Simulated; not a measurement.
# Magnetic order in a calculation of Cr₂CdS₄

Cr₂CdS₄ (space group Fd3̄m, No. 227). Collinear spins, PBE+U. Red arrows stand for moments up, blue ones for moments down; the arrows' direction in space is only a way to draw them. Other atoms are drawn small. Thin lines mark a cell that repeats in the calculation.

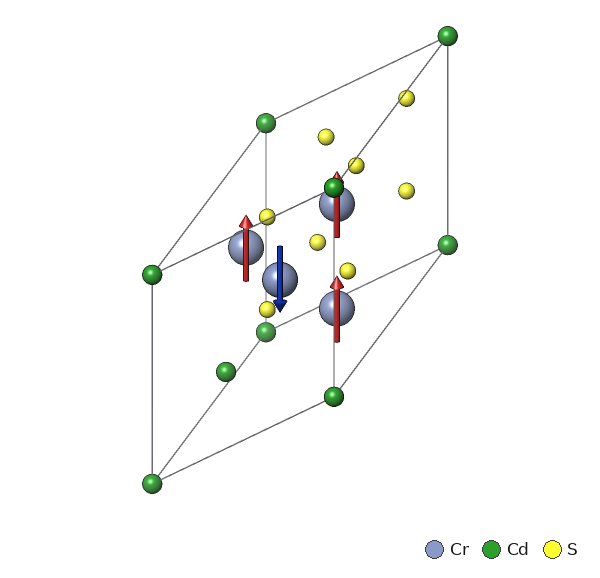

The Cr atoms carry 2.84 to 2.91 μB each, as the program attributes them to the atoms. Weaker moments, up to 0.14 μB on S, have no arrow. The moments don't cancel: 6.00 μB remain in this cell. Whether this order is the lowest in energy takes runs of other orders to tell.

Cost of the run (SCF, PBE+U, spin-polarised, Cr2CdS4, 14 atoms, k-mesh 6×6×6, cutoff 420 eV): 43 s of wall time on 8 threads of Arm Neoverse V2, shared host.
